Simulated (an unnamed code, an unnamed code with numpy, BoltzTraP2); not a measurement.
# AgRhO2: band edges, effective masses and transport, part 3 of 4

Aim: where do the bands of AgRhO2 have their extrema, how heavy are electrons and holes, and what Seebeck coefficient follows?

unnamed code; DFT LDA, scalar-relativistic, plane waves, PAW.

So far, gap on the ground-state mesh (eV): step 2 (a first look on a coarse mesh) 0.422; step 3 (rough relaxation) 0.510; step 4 (relaxation) 0.475; step 5 (tighter thresholds) 0.475. The relaxed cell has a = 3.024, c = 18.342 Å (conventional setting).

## Step 9: Effective masses

Central differences along 13 directions give the curvature at each extremum. Two step lengths are used, which the caption names.

Contents of input.yaml:

```yaml
crystal:
  lattice:
    - [1.5121814124, 0.8730583455, 6.1139531928]
    - [-1.5121814124, 0.8730583455, 6.1139531928]
    - [0.0, -1.746116691, 6.1139531928]
  atoms:
    - { symbol: Ag, position: [1.0, 0.0, 0.0] }
    - { symbol: Rh, position: [0.5, 0.5, 0.5] }
    - { symbol: O, position: [0.8874978778, 0.8874978778, 0.8874978778] }
    - { symbol: O, position: [0.1125021222, 0.1125021222, 0.1125021222] }
kpoints:
  mp_grid: { grid: [15, 15, 15] }
hamiltonian:
  xc: lda
scf:
  occupations: { method: gaussian, width: 0.01 }
  n_extra_bands: 10
output:
  eigenvalues: true
  eigenstates:
    kpoints:
      - [0.090440809, 0.411395691, 0.411395691]
      - [0.092366178, 0.409470322, 0.411395691]
      - [0.091552421, 0.412507304, 0.409172466]
      - [0.098225336, 0.419180218, 0.419180218]
      - [0.092588279, 0.410820278, 0.409823634]
      - [0.091016222, 0.409248221, 0.412967749]
      - [0.097306742, 0.415538741, 0.416900183]
      - [0.086297758, 0.404529758, 0.405891199]
      [... 151 more points cut here ...]
checkpoint:
  read: start.run
  write: ck
  compress: false
  write_wavefunctions: false
  write_every: 100000
```

Launch:

```sh
$ dft run input.yaml --threads 2 --pin off --max-ram 5120MiB --backend cpu --events-out ev --progress --plain --runs-dir out
```

Numbers of over 12 decimals in the logs are rounded to 6 here.

Log:

```text
[...]
Crystal: 4 atoms, lattice volume = 48.431 Å³
Basis set: ecut = 420 eV, 939 PW (Γ), FFT grids on a1−a3, a2−a3, a3
Bands: 34, of which v1, the nominal top of the filled ones, is band 24 counted from 1 (23 counted from 0)
Symmetry: 12 space group operations
[...]
k-points: 344 of 3375
[...]
SCF iter   2: F=-14844.580265 eV  HF=-14844.580265 eV  |F-HF|=1.80e-10  |Δ(HF+E_count)|=   1.02e-8  Δρ=7.97e-7  dr2=2.26e-10  ethr=1.00e-12  ⟨swp⟩=5.0  Hψ=40220  notcnv=0
SCF 1 converged in 2 iterations: F = -14844.580265 eV  dr2 = 2.26e-10
[...]
SCF converged after 2 iterations
Free energy (F): -14844.580265 eV
[...]
Internal energy: -14844.580265 eV  (E = F + TS)
E sigma→0 (E₀):  -14844.580265 eV
Fermi energy:    14.374037 eV
[...]
--- Band table (eV; the first three rows and the last of 344) ---
  k-point 0: bands = [... 20 lower, 10.9045, 12.3032, 12.3032, 13.0310, 15.6645, 17.1769, 17.1769, 19.6408, ... 6 higher]
  k-point 1: bands = [... 20 lower, 10.8316, 12.4381, 12.4955, 13.0559, 15.7272, 17.0019, 17.1392, 19.8728, ... 6 higher]
  k-point 2: bands = [... 20 lower, 10.8212, 12.6448, 12.8778, 13.1346, 15.8539, 16.6489, 17.0407, 20.4206, ... 6 higher]
  k-point 343: bands = [... 20 lower, 11.6629, 12.4644, 12.5446, 14.0368, 16.1933, 16.9571, 17.0415, 18.4743, ... 6 higher]
```

Wall time 9.3 s (2 threads of Intel Xeon Platinum 8375C at 2.90GHz (Ice Lake), shared host); peak memory 0.7 GiB.

This step gave:

```
gap                             : 0.4502 eV
least direct gap at the extrema : 0.7519 eV
```

Principal masses from central differences at 0.008 and 0.03 1/Å; none where several bands meet, where no mass tensor could be fitted or where the gap at the point is too small for a parabola; further search points (duplicates, points on the flank of a listed extremum, points without a mass tensor) are left out. Band extrema:

| band | point | k1 | k2 | k3 | valleys in the zone | degeneracy | E - E_VBM (eV) | direct gap there (eV) | m1 (m_e) | m2 (m_e) | m3 (m_e) | DOS mass of one valley (m_e) | conductivity mass (m_e) | non-parabolicity (1/eV) |
| --- | --- | --- | --- | --- | --- | --- | --- | --- | --- | --- | --- | --- | --- | --- |
| conduction | (0.09,0.41,0.41) | 0.0904 | 0.4114 | 0.4114 | 6 | 1 | 0.4502 | 0.7519 | 0.284 | 0.479 | 0.736 | 0.465 | 0.431 | - |
| valence | (0,0.36,0.64) | 0.0046 | 0.3646 | -0.3577 | 6 | 1 | 0 | 2.218 | 1.27 | 1.43 | 8.09 | 2.45 | 1.86 | - |

Cartesian directions of the cell. Directional masses, by row:

| band | point | branch from the edge | offset from the edge (eV) | m along 100 (m_e) | m along 010 (m_e) | m along 001 (m_e) | m along 110 (m_e) | m along 101 (m_e) | m along 011 (m_e) | m along 111 (m_e) |
| --- | --- | --- | --- | --- | --- | --- | --- | --- | --- | --- |
| conduction | (0.09,0.41,0.41) | 1 | 0 | 0.401 | 0.575 | 0.367 | 0.36 | 0.501 | 0.533 | 0.474 |
| valence | (0,0.36,0.64) | 1 | 0 | 1.52 | 1.43 | 3.8 | 1.52 | 4.56 | 2.85 | 3.52 |

The refined gap is 0.450 eV, 24 meV under the value on the ground-state mesh, which misses an extremum.

## Step 10: Transport from the interpolated bands

The bands are interpolated by star functions and summed on a fine mesh. With rigid bands and one relaxation time τ, the Seebeck coefficient is free of τ and the conductivities scale with it.

This step: DFT LDA, scalar-relativistic, plane waves, PAW (unnamed code with numpy post-processing).

Numbers from this step:

| Property | Result |
| --- | --- |
| hole density-of-states mass at 300 K | 7.23 m_e, all valleys |
| electron density-of-states mass at 300 K | 1.59 m_e, all valleys; rough where light |
| gap used | 0.4502 eV |

Rigid bands, constant relaxation time; rows that the mesh does not resolve are left out; y agrees with x. Transport, by row, the first 40 of 48 rows:

| T (K) | doping (cm^-3, + holes) | mu - E_VBM (eV) | S x (uV/K) | S z (uV/K) | sigma/tau x (1/(Ω m s)) | sigma/tau z (1/(Ω m s)) | kappa_e/tau x (W/(m K s)) | kappa_e/tau z (W/(m K s)) | S² sigma/tau x (W/(m K² s)) | S² sigma/tau z (W/(m K² s)) | R_H, B along z (cm³/C) | Lorenz number (1e-8 V²/K²) | conductivity mass (m_e) | minority/majority carriers | mean S with tau ~ 1/DOS (uV/K) |
| --- | --- | --- | --- | --- | --- | --- | --- | --- | --- | --- | --- | --- | --- | --- | --- |
| 300 | -1.00e21 | 0.6626 | -49.2 | -47.8 | 5.12e19 | 5.95e19 | 3.58e14 | 4.15e14 | 1.24e11 | 1.36e11 | -0.00545 | 2.33 | 0.522 | 3.60e-12 | -25.6 |
| 300 | -3.00e20 | 0.5444 | -99.9 | -98.4 | 1.66e19 | 1.97e19 | 1.07e14 | 1.26e14 | 1.66e11 | 1.91e11 | -0.0179 | 2.13 | 0.479 | 1.20e-9 | -66.5 |
| 300 | -1.00e20 | 0.4851 | -170.7 | -169.1 | 5.68e18 | 6.82e18 | 3.37e13 | 4.01e13 | 1.66e11 | 1.95e11 | -0.0533 | 1.97 | 0.465 | 3.50e-8 | -129.6 |
| 300 | -3.00e19 | 0.4422 | -264.2 | -262.7 | 1.72e18 | 2.08e18 | 9.76e12 | 1.16e13 | 1.20e11 | 1.43e11 | -0.177 | 1.88 | 0.459 | 6.10e-7 | -218.3 |
| 300 | -1.00e19 | 0.4103 | -355.7 | -354.3 | 5.76e17 | 6.95e17 | 3.22e12 | 3.83e12 | 7.29e10 | 8.73e10 | -0.529 | 1.85 | 0.457 | 6.20e-6 | -307.9 |
| 300 | -3.00e18 | 0.3779 | -458.3 | -456.9 | 1.73e17 | 2.09e17 | 9.64e11 | 1.15e12 | 3.64e10 | 4.36e10 | -1.76 | 1.85 | 0.457 | 7.30e-5 | -409.9 |
| 300 | -1.00e18 | 0.3492 | -552.2 | -551.1 | 5.78e16 | 6.97e16 | 3.33e11 | 3.86e11 | 1.76e10 | 2.12e10 | -5.28 | 1.89 | 0.457 | 6.60e-4 | -503.9 |
| 300 | -1.00e17 | 0.291 | -709.5 | -733.8 | 6.26e15 | 7.45e15 | 1.61e11 | 8.55e10 | 3.15e9 | 4.01e9 | -47.5 | 6.8 | - | 0.059 | -693.4 |
| 300 | 1.00e17 | 0.218 | 614.6 | 185.2 | 2.39e15 | 1.12e15 | 3.42e11 | 3.06e11 | 9.03e8 | 38400000 | 19.2 | 56 | - | 0.059 | -289.2 |
| 300 | 1.00e18 | 0.16 | 705.4 | 735 | 1.91e16 | 6.45e15 | 1.30e11 | 1.04e11 | 9.51e9 | 3.48e9 | 5.65 | 2.72 | 1.89 | 6.70e-4 | 652.4 |
| 300 | 3.00e18 | 0.1315 | 614.1 | 652.8 | 5.72e16 | 1.92e16 | 2.81e11 | 1.73e11 | 2.16e10 | 8.19e9 | 1.9 | 1.83 | 1.9 | 7.40e-5 | 589.9 |
| 300 | 1.00e19 | 0.1002 | 510.9 | 550.7 | 1.90e17 | 6.40e16 | 8.94e11 | 5.24e11 | 4.97e10 | 1.94e10 | 0.571 | 1.73 | 1.9 | 6.60e-6 | 489.9 |
| 300 | 3.00e19 | 0.0714 | 416.4 | 456.8 | 5.70e17 | 1.92e17 | 2.68e12 | 1.57e12 | 9.89e10 | 4.01e10 | 0.19 | 1.73 | 1.9 | 7.20e-7 | 395.8 |
| 300 | 1.00e20 | 0.0386 | 313.3 | 355.3 | 1.89e18 | 6.43e17 | 9.04e12 | 5.31e12 | 1.86e11 | 8.12e10 | 0.057 | 1.76 | 1.91 | 6.10e-8 | 292.7 |
| 300 | 3.00e20 | 0.0052 | 220.7 | 267.6 | 5.59e18 | 1.95e18 | 2.81e13 | 1.67e13 | 2.72e11 | 1.40e11 | 0.019 | 1.85 | 1.93 | 5.60e-9 | 199.8 |
| 300 | 1.00e21 | -0.0438 | 127.1 | 191.1 | 1.76e19 | 7.12e18 | 1.02e14 | 6.31e13 | 2.85e11 | 2.60e11 | 0.00572 | 2.1 | 2 | 2.50e-10 | 103 |
| 600 | -1.00e21 | 0.6506 | -94.6 | -91.8 | 4.99e19 | 5.77e19 | 6.45e14 | 7.36e14 | 4.46e11 | 4.86e11 | -0.00546 | 2.14 | 0.537 | 4.00e-6 | -54.2 |
| 600 | -3.00e20 | 0.5205 | -169.1 | -166.6 | 1.60e19 | 1.88e19 | 1.90e14 | 2.19e14 | 4.57e11 | 5.22e11 | -0.0181 | 1.96 | 0.5 | 1.70e-4 | -122.7 |
| 600 | -1.00e20 | 0.4417 | -252.4 | -250.4 | 5.46e18 | 6.46e18 | 6.47e13 | 7.35e13 | 3.48e11 | 4.05e11 | -0.0537 | 1.95 | 0.488 | 0.0023 | -203.4 |
| 600 | -3.00e19 | 0.3728 | -341.1 | -343.5 | 1.71e18 | 2.02e18 | 3.03e13 | 2.91e13 | 1.99e11 | 2.38e11 | -0.171 | 2.75 | 0.481 | 0.028 | -298.4 |
| 600 | -1.00e19 | 0.323 | -368.2 | -395.4 | 7.13e17 | 8.23e17 | 3.62e13 | 2.72e13 | 9.66e10 | 1.29e11 | -0.386 | 7.39 | - | 0.19 | -370 |
| 600 | -3.00e18 | 0.2935 | -307.7 | -383 | 4.53e17 | 4.97e17 | 5.00e13 | 3.61e13 | 4.29e10 | 7.29e10 | -0.525 | 16.2 | - | 0.57 | -402.8 |
| 600 | -1.00e18 | 0.2839 | -263.2 | -362.3 | 4.02e17 | 4.28e17 | 5.52e13 | 4.04e13 | 2.79e10 | 5.61e10 | -0.541 | 20.4 | - | 0.83 | -408.9 |
| 600 | -1.00e17 | 0.2795 | -237.9 | -348.9 | 3.84e17 | 4.01e17 | 5.75e13 | 4.26e13 | 2.17e10 | 4.88e10 | -0.538 | 22.5 | - | 0.98 | -410.5 |
| 600 | 1.00e17 | 0.2786 | -231.8 | -345.5 | 3.80e17 | 3.95e17 | 5.80e13 | 4.30e13 | 2.04e10 | 4.72e10 | -0.537 | 23 | - | 0.98 | -410.7 |
| 600 | 1.00e18 | 0.2742 | -202.8 | -328.7 | 3.64e17 | 3.72e17 | 6.02e13 | 4.53e13 | 1.50e10 | 4.02e10 | -0.526 | 25.1 | - | 0.83 | -411.2 |
| 600 | 3.00e18 | 0.2646 | -129.6 | -281.3 | 3.39e17 | 3.30e17 | 6.41e13 | 5.01e13 | 5.70e9 | 2.61e10 | -0.475 | 29.5 | - | 0.57 | -408 |
| 600 | 1.00e19 | 0.2357 | 133.6 | -47.6 | 3.32e17 | 2.66e17 | 6.54e13 | 6.09e13 | 5.92e9 | 6.02e8 | -0.167 | 34.4 | - | 0.19 | -346 |
| 600 | 3.00e19 | 0.1877 | 392.6 | 356.5 | 5.62e17 | 3.47e17 | 4.21e13 | 4.85e13 | 8.66e10 | 4.41e10 | 0.106 | 15 | 1.78 | 0.03 | -11.8 |
| 600 | 1.00e20 | 0.1257 | 384.7 | 443.6 | 1.67e18 | 9.55e17 | 2.87e13 | 2.76e13 | 2.47e11 | 1.88e11 | 0.0545 | 3.3 | 1.98 | 0.0028 | 289.7 |
| 600 | 3.00e20 | 0.0654 | 301.3 | 370.7 | 4.90e18 | 2.87e18 | 5.35e13 | 3.99e13 | 4.45e11 | 3.95e11 | 0.019 | 1.93 | 2 | 2.90e-4 | 263.8 |
| 600 | 1.00e21 | -0.0094 | 204.6 | 271 | 1.57e19 | 1.03e19 | 1.69e14 | 1.19e14 | 6.59e11 | 7.58e11 | 0.00569 | 1.82 | 2.02 | 2.00e-5 | 173.9 |
| 900 | -1.00e21 | 0.6291 | -132.6 | -128.8 | 4.81e19 | 5.51e19 | 8.88e14 | 9.88e14 | 8.46e11 | 9.14e11 | -0.00547 | 2.03 | 0.559 | 6.30e-4 | -81.9 |
| 900 | -3.00e20 | 0.4822 | -213 | -210.6 | 1.55e19 | 1.80e19 | 3.14e14 | 3.40e14 | 7.05e11 | 8.00e11 | -0.0178 | 2.19 | 0.524 | 0.014 | -162.2 |
| 900 | -1.00e20 | 0.3896 | -265.3 | -271.2 | 6.09e18 | 7.04e18 | 2.47e14 | 2.37e14 | 4.29e11 | 5.17e11 | -0.0442 | 4.23 | - | 0.12 | -236.1 |
| 900 | -3.00e19 | 0.3332 | -242.2 | -270 | 3.46e18 | 3.88e18 | 3.26e14 | 2.99e14 | 2.03e11 | 2.83e11 | -0.0689 | 9.77 | - | 0.49 | -279.8 |
| 900 | -1.00e19 | 0.3142 | -207.9 | -248.6 | 2.95e18 | 3.24e18 | 3.67e14 | 3.39e14 | 1.28e11 | 2.00e11 | -0.0735 | 13 | - | 0.79 | -290.5 |
| 900 | -3.00e18 | 0.3075 | -191.3 | -237 | 2.81e18 | 3.05e18 | 3.82e14 | 3.54e14 | 1.03e11 | 1.71e11 | -0.0739 | 14.3 | - | 0.93 | -293.3 |
| 900 | -1.00e18 | 0.3055 | -186.1 | -233.3 | 2.77e18 | 3.00e18 | 3.86e14 | 3.59e14 | 9.60e10 | 1.63e11 | -0.0739 | 14.7 | - | 0.98 | -294 |
| 900 | -1.00e17 | 0.3047 | -183.7 | -231.5 | 2.76e18 | 2.98e18 | 3.88e14 | 3.61e14 | 9.30e10 | 1.60e11 | -0.0738 | 14.9 | - | 1 | -294.3 |

Mean of the diagonal. Table of Seebeck coefficient by p-type doping:

| p-type doping (cm^-3) | 300 K (μV/K) | 600 K (μV/K) | 900 K (μV/K) |
| --- | --- | --- | --- |
| 1.0e17 | 472 | -270 | -199 |
| 1.0e18 | 715 | -245 | -197 |
| 3.0e18 | 627 | -180 | -192 |
| 1.0e19 | 524 | 73.2 | -172 |
| 3.0e19 | 430 | 380 | -107 |
| 1.0e20 | 327 | 404 | 126 |
| 3.0e20 | 236 | 324 | 302 |
| 1.0e21 | 148 | 227 | 262 |

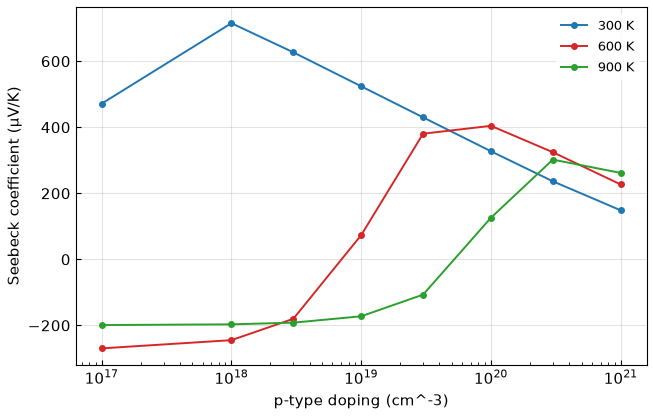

Seebeck coefficient, plotted against p-type doping.

The density of states has structure finer than the step of the table below, so its rows give means over 0.2 eV, whole bins alone (the curve runs from -1.5 to 1.94 eV). Peaks (eV: height): -1.08: 4, -0.72: 8.34, -0.44: 7.31, 1.64: 2.05.

Table of density of states by energy, zero at the valence-band maximum; means over each step:

| energy (eV) | density of states (states/eV/cell) |
| --- | --- |
| -1.4 | 3.36 |
| -1.2 | 3.86 |
| -1.0 | 3.33 |
| -0.8 | 4.97 |
| -0.6 | 5.15 |
| -0.4 | 5.51 |
| -0.2 | 2.21 |
| 0.0 | 0.508 |
| 0.2 | 0 |
| 0.4 | 0.0249 |
| 0.6 | 0.282 |
| 0.8 | 0.543 |
| 1.0 | 0.911 |
| 1.2 | 1.14 |
| 1.4 | 1.35 |
| 1.6 | 1.74 |
| 1.8 | 1.44 |

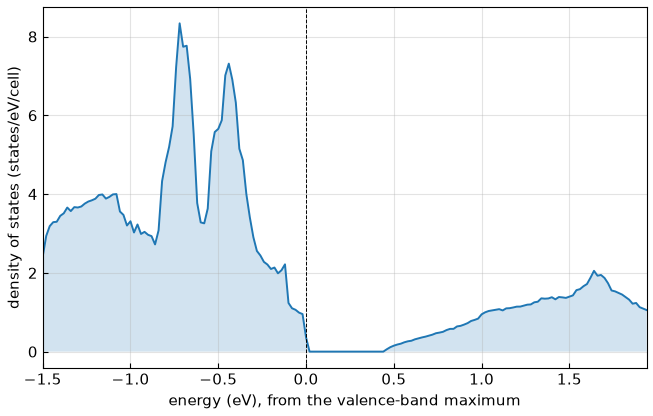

Density of states against energy.

The hot, lightly doped rows show conduction by both carriers. Its onset is set by the gap, which a semilocal level does not get right.

Settings: bands on 18×18×18 points, 3230 star functions (5 a point), sums on 120×120×120; no shift of the gap.

The thermal density-of-states mass of electrons, 1.6 mₑ, agrees with 1.5 mₑ from the curvature and the valley count.

## Step 11: The same bands in BoltzTraP2

BoltzTraP2 reads the same dense bands, as an independent check.

This step: DFT LDA, scalar-relativistic, plane waves, PAW; rigid bands, constant relaxation time (BoltzTraP2 26.3.1).

Launch:

```sh
$ btp2 -vv -n 2 interpolate -m 8 -e -0.1 -E 0.1 boltztrap.boltztrap
$ btp2 -vv -n 2 integrate interpolation.bt2 250:800:250
```

Log:

```text
[... loader messages cut ...]
INFO    │ successfully loaded a VASP calculation
INFO    │ Fermi energy: 0.528367
INFO    │ Number of independent second-order linear response tensors: 2
INFO    │ Nvalence (before BANDANA) = 48.0
INFO    │ BANDANA output
INFO    │ 19 0.390172 0.436117 True
INFO    │ 20 0.394313 0.461359 True
INFO    │ 21 0.451153 0.492036 True
INFO    │ 22 0.451153 0.508265 True
INFO    │ 23 0.478879 0.519768 True
INFO    │ 24 0.537078 0.602172 True
INFO    │ 25 0.593623 0.631241 True
INFO    │ 26 0.615880 0.715315 True
INFO    │ Nvalence (after BANDANA chops off low and high lying bands) = 10.0
INFO    │ there are 580 irreducible k points in the input
INFO    │ 4640 irreducible k points have been requested
INFO    │ 12 unique rotations
INFO    │ 55680 total k points in the sphere
INFO    │ 4836 irreducible k points have been generated
INFO    │ the interpolation took 1.47 s
INFO    │ about to save the results to <dir>
INFO    │ saving the results took 0.232 s
INFO    │ successfully loaded a BT2 calculation
INFO    │ Fermi energy: 0.528367
INFO    │ sucessfully loaded interpolation.bt2
INFO    │ rebuilding the bands took 2.62 s
INFO    │ computing the DOS took 1.36 s
INFO    │ smoothing the DOS took 0.000567 s
INFO    │ Temperatures: [250. 500. 750.]
INFO    │ Fermi level from DFT: 0.528367
INFO    │ Refined Fermi level: 0.528368
INFO    │ Intrinsic chemical potential for each T: [0.52836828 0.52836828 0.53075444]
INFO    │ Chemical potentials: [0.41171832 0.41211374 0.41250916 0.41290459 0.41330001 0.41369543
INFO    │  ...
INFO    │ computing the FD moments took 0.245 s
INFO    │ trace output file: interpolation.trace
INFO    │ conductivity/seebeck output file: interpolation.condtens
INFO    │ Hall coefficient output file: interpolation.halltens
INFO    │ JSON output file: interpolation.btj
```

Elapsed: 9.2 s, on 2 threads; peak memory 2.1 GiB; 13 s of CPU time.

Resolved: 1.6 or more steps of the interpolation mesh to the thermal or Fermi wavevector, and some 400 points in the thermal shell; interpolated between the rows of .condtens and .halltens to the stated doping; y agrees with x. Transport, by row:

| T (K) | doping (cm^-3, + holes) | mu - E_VBM (eV) | S x (uV/K) | S z (uV/K) | sigma/tau x (1/(Ω m s)) | sigma/tau z (1/(Ω m s)) | kappa_e/tau x (W/(m K s)) | kappa_e/tau z (W/(m K s)) | R_H xyz, B along z (cm³/C) | resolved by the mesh |
| --- | --- | --- | --- | --- | --- | --- | --- | --- | --- | --- |
| 250 | -1.00e21 | 0.6638 | -40.2 | -39.6 | 5.08e19 | 5.96e19 | 3.07e14 | 3.51e14 | -0.0055 | yes |
| 250 | -3.00e20 | 0.5468 | -85.1 | -85.4 | 1.68e19 | 1.98e19 | 9.07e13 | 1.08e14 | -0.0178 | yes |
| 250 | -1.00e20 | 0.4898 | -151.3 | -150 | 5.71e18 | 6.79e18 | 2.87e13 | 3.47e13 | -0.0532 | no |
| 250 | -3.00e19 | 0.4505 | -242.9 | -238.6 | 1.71e18 | 2.07e18 | 8.19e12 | 1.01e13 | -0.179 | no |
| 250 | -1.00e19 | 0.4229 | -333.7 | -328.3 | 5.69e17 | 6.96e17 | 2.68e12 | 3.31e12 | -0.541 | no |
| 250 | -1.00e18 | 0.3714 | -530.2 | -524.5 | 5.68e16 | 6.98e16 | 2.66e11 | 3.28e11 | -5.43 | no |
| 250 | 1.00e18 | 0.129 | 689.6 | 712.8 | 1.94e16 | 6.12e15 | 7.54e10 | 3.74e10 | 5.73 | yes |
| 250 | 1.00e19 | 0.0791 | 491.4 | 515.2 | 1.94e17 | 6.12e16 | 7.52e11 | 3.71e11 | 0.573 | yes |
| 250 | 3.00e19 | 0.0549 | 396.9 | 421.2 | 5.81e17 | 1.84e17 | 2.27e12 | 1.12e12 | 0.191 | yes |
| 250 | 1.00e20 | 0.0271 | 294 | 319.9 | 1.92e18 | 6.12e17 | 7.67e12 | 3.83e12 | 0.0573 | yes |
| 250 | 3.00e20 | -0.0018 | 201.9 | 232.5 | 5.69e18 | 1.85e18 | 2.39e13 | 1.23e13 | 0.0191 | yes |
| 250 | 1.00e21 | -0.0473 | 110 | 161 | 1.80e19 | 6.57e18 | 8.82e13 | 5.04e13 | 0.0057 | yes |
| 500 | -1.00e21 | 0.6556 | -80.4 | -77.8 | 5.03e19 | 5.83e19 | 5.57e14 | 6.39e14 | -0.00546 | yes |
| 500 | -3.00e20 | 0.5304 | -148.8 | -147.2 | 1.62e19 | 1.91e19 | 1.63e14 | 1.89e14 | -0.018 | yes |
| 500 | -1.00e20 | 0.4586 | -230.5 | -228.9 | 5.52e18 | 6.54e18 | 5.27e13 | 6.15e13 | -0.0538 | yes |
| 500 | -3.00e19 | 0.3977 | -328 | -326.5 | 1.67e18 | 1.99e18 | 1.68e13 | 1.90e13 | -0.178 | yes |
| 500 | -1.00e19 | 0.3488 | -409.1 | -413.1 | 5.77e17 | 6.85e17 | 9.43e12 | 8.47e12 | -0.513 | yes |
| 500 | -1.00e18 | 0.2839 | -357.1 | -456.3 | 1.53e17 | 1.66e17 | 1.71e13 | 1.07e13 | -1.58 | no |
| 500 | 1.00e18 | 0.2583 | -136.5 | -346.7 | 1.12e17 | 1.05e17 | 2.25e13 | 1.56e13 | -1.4 | no |
| 500 | 1.00e19 | 0.1936 | 459.5 | 388 | 1.94e17 | 1.05e17 | 1.40e13 | 1.58e13 | 0.34 | yes |
| 500 | 3.00e19 | 0.147 | 461.7 | 512.4 | 5.25e17 | 2.57e17 | 8.95e12 | 9.03e12 | 0.181 | yes |
| 500 | 1.00e20 | 0.0939 | 371.5 | 442.3 | 1.72e18 | 8.40e17 | 1.57e13 | 1.18e13 | 0.0573 | yes |
| 500 | 3.00e20 | 0.0425 | 279.8 | 352.8 | 5.09e18 | 2.58e18 | 4.40e13 | 3.06e13 | 0.0192 | yes |
| 500 | 1.00e21 | -0.0232 | 183.4 | 255.2 | 1.63e19 | 9.47e18 | 1.49e14 | 1.02e14 | 0.00573 | yes |
| 750 | -1.00e21 | 0.6411 | -114.7 | -111.3 | 4.90e19 | 5.64e19 | 7.69e14 | 8.68e14 | -0.00547 | yes |
| 750 | -3.00e20 | 0.5027 | -194.3 | -191.7 | 1.57e19 | 1.83e19 | 2.36e14 | 2.65e14 | -0.0181 | yes |
| 750 | -1.00e20 | 0.4139 | -272.2 | -272.5 | 5.49e18 | 6.43e18 | 1.09e14 | 1.12e14 | -0.0519 | yes |
| 750 | -3.00e19 | 0.3432 | -304.8 | -324.3 | 2.16e18 | 2.47e18 | 1.18e14 | 1.01e14 | -0.124 | yes |
| 750 | -1.00e19 | 0.3106 | -262.7 | -310.6 | 1.46e18 | 1.62e18 | 1.52e14 | 1.27e14 | -0.162 | no |
| 750 | -1.00e18 | 0.2934 | -209.3 | -279.3 | 1.24e18 | 1.32e18 | 1.74e14 | 1.48e14 | -0.168 | no |
| 750 | 1.00e18 | 0.2862 | -178.8 | -258.7 | 1.17e18 | 1.23e18 | 1.82e14 | 1.57e14 | -0.164 | no |
| 750 | 1.00e19 | 0.2726 | -110.7 | -208.1 | 1.08e18 | 1.08e18 | 1.95e14 | 1.74e14 | -0.148 | yes |
| 750 | 3.00e19 | 0.2412 | 80.5 | -30.2 | 1.04e18 | 9.20e17 | 2.02e14 | 2.01e14 | -0.0687 | yes |
| 750 | 1.00e20 | 0.1762 | 327.7 | 322.2 | 1.76e18 | 1.27e18 | 1.32e14 | 1.53e14 | 0.0298 | yes |
| 750 | 3.00e20 | 0.1039 | 318.5 | 370.6 | 4.67e18 | 3.25e18 | 9.68e13 | 9.38e13 | 0.0177 | yes |
| 750 | 1.00e21 | 0.0154 | 230.2 | 285.8 | 1.49e19 | 1.12e19 | 1.97e14 | 1.51e14 | 0.00559 | yes |

(Part 3 of 4 ends here.)

[Launcher and loader lines and one remark on files are left out of these logs.]

[Logs are printed without paths, hosts, clocks, repeated set-up lines and the standing remarks that a program may print on its own settings, such as how far it seeks lower states.]

[Hosts, paths, dates, database ids (printed as entryN), source tags and the programs' standing remarks are cut or masked in the printed files.]
